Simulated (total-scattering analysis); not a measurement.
# Disordered 58SiO₂–16TiO₂–26K₂O (mol %): structure factor

Disordered 58SiO₂–16TiO₂–26K₂O (mol %) at 1800 K, in a periodic box of 999 atoms; classical molecular dynamics, Morse and Coulomb pair potential with partial charges (Pedone, Malavasi, Menziani, Cormack and Segre, J. Phys. Chem. B 110, 11780 (2006)). The density is 2.14 g/cm³. All curves are averages over 8.0 ps. How it was made: 999 atoms placed at random at 2.48 g/cm³, melted at 4000 K for 8 ps, cooled at 150 K/ps.

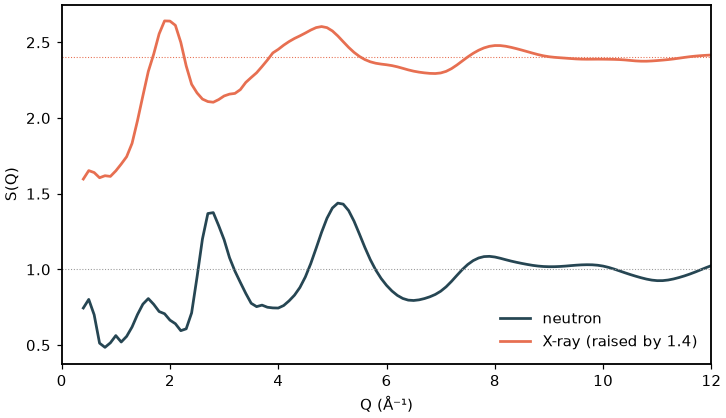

The X-ray curve is highest at Q = 1.95 Å⁻¹ (S ≈ 1.2), the neutron curve at 5.13 Å⁻¹ (S ≈ 1.4). The two differ because they weigh the pairs of atoms differently: Ti–O counts for 8 % with X-rays (at Q = 0, by the numbers of electrons) and −6 % with neutrons, O–O for 15 % and 53 %. Ti scatters neutrons with a negative length, so its pairs with other elements enter the neutron curve upside down. A peak at 1.95 Å⁻¹, the first clear one of the X-ray curve, means a repeat length of 2π/1.95 = 3.22 Å.

Values given without a source come from calculations.

Cost of the run (LAMMPS, dynamics of 36979 steps in all, K58Ti18Si64O193, 999 atoms): 2.7 min of wall time on 1 thread of Intel Xeon Platinum 8488C (Sapphire Rapids), shared host.
